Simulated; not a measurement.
# Trilayer GaS in a field along the normal: induced dipole (PBEsol)

A gate puts a field across trilayer GaS. How large is the induced dipole, and what happens to the gap?

All values are computed: unnamed code, PBEsol, plane waves, no spin–orbit coupling; sawtooth field with a dipole correction, atoms held at their zero-field places, cell area 11.13 Å². The field is the one in the vacuum. Energy changes count from the zero-field run.

| field (V/Å) | dipole (e·Å) | energy change (meV) | gap on the path (eV) |
| --- | --- | --- | --- |
| 0.05 | 0.058 | -1.4 | 1.57 |
| 0.1 | ? | ? | ? |
| 0.2 | 0.231 | -23.1 | 1.42 |
| 0.3 | 0.347 | -52.0 | 1.27 |
| 0.4 | 0.463 | -92.5 | 1.09 |

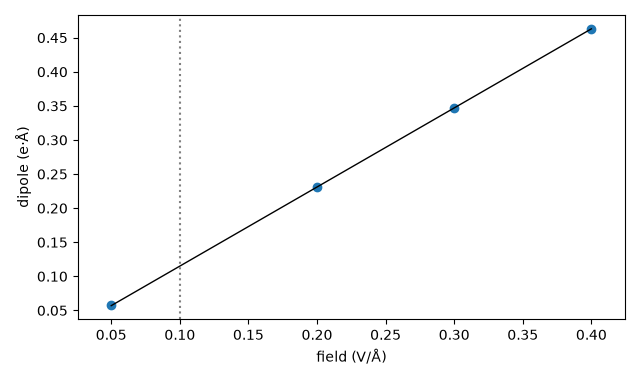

The shown rows (points), the fit (line) and the place of the withheld row (dotted).

**Fit.** A least-squares line through the shown values, as rounded, is dipole = -0.001 + 1.16 × field (V/Å); it misses them by 0.001 e·Å at most. The fit misses the rows by 0.000 e·Å on average, and their plain mean by 0.130 e·Å, so the fit does better. The slope is the electronic polarisability of the cell, α = 1.16 e·Å²/V. It also sets the energy, −αF²/2 for a sheet without a dipole of its own: -92.8 meV at 0.4 V/Å. From the weakest to the strongest field the gap on the path changes by -0.48 eV, since the field shifts the levels of one sheet against the other.

**The withheld row.** The prediction is -0.001 + 1.16 × (0.1) = 0.115 e·Å. The run gave dipole 0.116 e·Å, energy change -5.8 meV, gap on the path 1.54 eV. The miss in dipole is +0.001 e·Å, within the scatter of the fitted rows. The mean of the shown rows would have missed by -0.159 e·Å.

Ions don't move, so the lattice part of the screening is missing; semilocal functionals overestimate polarisabilities somewhat.

Wall times in the study that this comes from, which may hold more runs than are used here (GaS, 12 atoms, cutoff 420 eV), all on 4 threads of Arm Neoverse V1, shared host:

| run | level | k-mesh | runs | wall time |
| --- | --- | --- | --- | --- |
| relaxation of atoms | PBEsol+D3(BJ) | 6×6×1 | 1 | 21 s |
| SCF, states at listed k-points and DOS | PBEsol | 12×12×1 | 1 | 60 s |
| SCF and bands | PBEsol | 12×12×1 | 5 | 76 to 78 s each |
